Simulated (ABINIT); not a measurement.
Two runs on InP (F-43m).

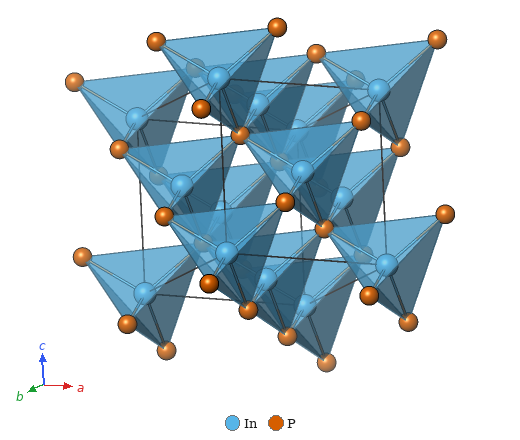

The structure (indium blue, phosphorus orange). Some periodic images of atoms are drawn too.

The database entry behind the starting cell differs from later determinations by our own check (0.1 to 0.3 % short, probably kX units), so it need not match the best structure at ambient conditions.

It takes space group F-43m (No. 216, cubic). The conventional cell has a = 5.861 Å, b = 5.861 Å, c = 5.861 Å, α = 90.00°, β = 90.00°, γ = 90.00°. In has 4 P at 2.54 Å nearest. Nearest to P lie 4 In at 2.54 Å. Farther neighbours are not listed.

```xyz
2
Lattice="0.0000 2.9305 2.9305 2.9305 0.0000 2.9305 2.9305 2.9305 0.0000" Properties=species:S:1:pos:R:3 pbc="T T T"
In    0.0000    0.0000    0.0000
P     1.4652    1.4652    1.4652
```

The cell and positions come from the Crystallography Open Database and are kept as given unless a step says otherwise.

The first (ABINIT, G0W0 on PBE, norm-conserving files, 4×4×4 mesh, 42 bands, screening to 106.1 eV, Godby-Needs plasmon pole) moved the gap on the mesh from 0.71 eV to 1.02 eV.

What gap does the second give (ABINIT, evGW on PBE, norm-conserving files, 4×4×4 mesh, 42 bands, screening to 106.1 eV, Godby-Needs plasmon pole, carried to self-consistency)?

1.13 eV, that is +0.11 eV from the first. Updating W too weakens the screening and widens the gap further.

The 4×4×4 mesh is coarse for this cell, which bears on the long-range parts of exchange and screening.

The norm-conserving file of at least one element keeps a d shell over frozen s and p shells of the same row. Exchange with those shells is missing from the self-energy, an error of 0.3 to 0.9 eV in cases checked, whose sign depends on which edge lies on those atoms.

Wall times in the study that this comes from, which may hold more runs than are used here (ABINIT, PBE, InP, 2 atoms, cutoff 31 Ha), all on 4 MPI ranks of Arm Neoverse V2, shared host:

| run | k-mesh | bands | screening cutoff | frequencies | runs | wall time |
| --- | --- | --- | --- | --- | --- | --- |
| SCF | 6×6×6 | – | – | – | 1 | 6.9 s |
| states at fixed density | 4×4×4 | 46 | – | – | 1 | 8.4 s |
| screening | 4×4×4 | 42 | 3.9 Ha | plasmon pole | 1 | 6.1 s |
| G0W0 self-energy | 4×4×4 | 42 | 3.9 Ha | plasmon pole | 1 | 2.7 s |
| screening, one cycle | 4×4×4 | 42 | 3.9 Ha | plasmon pole | 4 | 2.7 to 5.5 s each |
| evGW self-energy, one cycle | 4×4×4 | 42 | 3.9 Ha | plasmon pole | 2 | 35 s each |

Each time is that of one step. Some steps read the files of earlier runs, which need not all be listed here.

[Paths, hosts, dates, memory and timing lines, banners, echoed tables and standing remarks are left out of the program output.]

[Logs are printed without paths, hosts, clocks, repeated set-up lines and the standing remarks that a program may print on its own settings, such as how far it seeks lower states.]

[Runs of the session that timed out or met a known fault of the program may be left out.]

[Hosts, paths, dates, database ids (printed as entryN), source tags and the programs' standing remarks are cut or masked in the printed files.]

[G0W0 gaps are taken among the corrected bands and points alone; a level outside them can change the order at an edge.]

[Where the unnamed code stands beside ABINIT at settings called matched, ABINIT's density can come from a denser mesh and the files from another edition; pairs whose starting gaps differed by over 0.03 eV were left out, so agreement reads better than it is.]
